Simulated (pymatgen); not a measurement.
# RhSe₂ seen with X-rays and with neutrons

RhSe₂ (space group Pa3̄, No. 205), with a = 5.982 Å. Both patterns were computed from this one structure by kinematic theory, for X-rays of 0.7749 Å and neutrons of 1.1545 Å (nuclear scattering alone). The axis Q = 4π sin θ/λ doesn’t depend on the wavelength, so lines of the same planes stand at the same place.

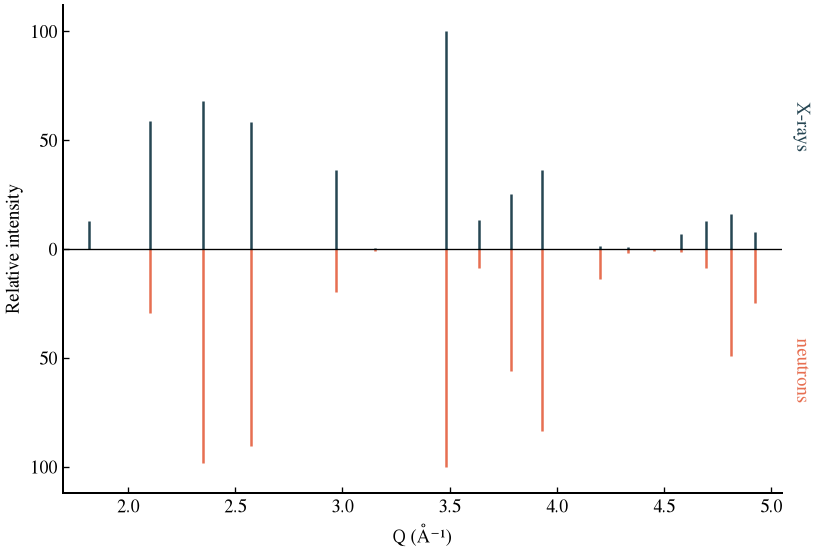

(311), at d = 1.804 Å, is the strongest line with both in the range shown. (321) goes from 36 % with X-rays to 84 % with neutrons. (200) goes from 59 % with X-rays to 30 % with neutrons. X-rays scatter from electrons, so Rh with 45 of them outweighs Se with 34, and the atoms' scattering falls off towards high Q. Neutrons scatter from nuclei, without such a fall-off, and with scattering lengths that have nothing to do with the number of electrons: 5.9 fm for Rh and 8.0 fm for Se. Both patterns are scaled to their strongest line in the range shown; lines under about 0.5 % are missing.

Measured cost of the runs behind these results (pymatgen, RhSe2), all on 1 thread of AMD EPYC 7R43 (Zen 3), shared host:

| run | wall time |
| --- | --- |
| X-ray powder pattern | 2.7 s |
| neutron powder pattern | 2.5 s |
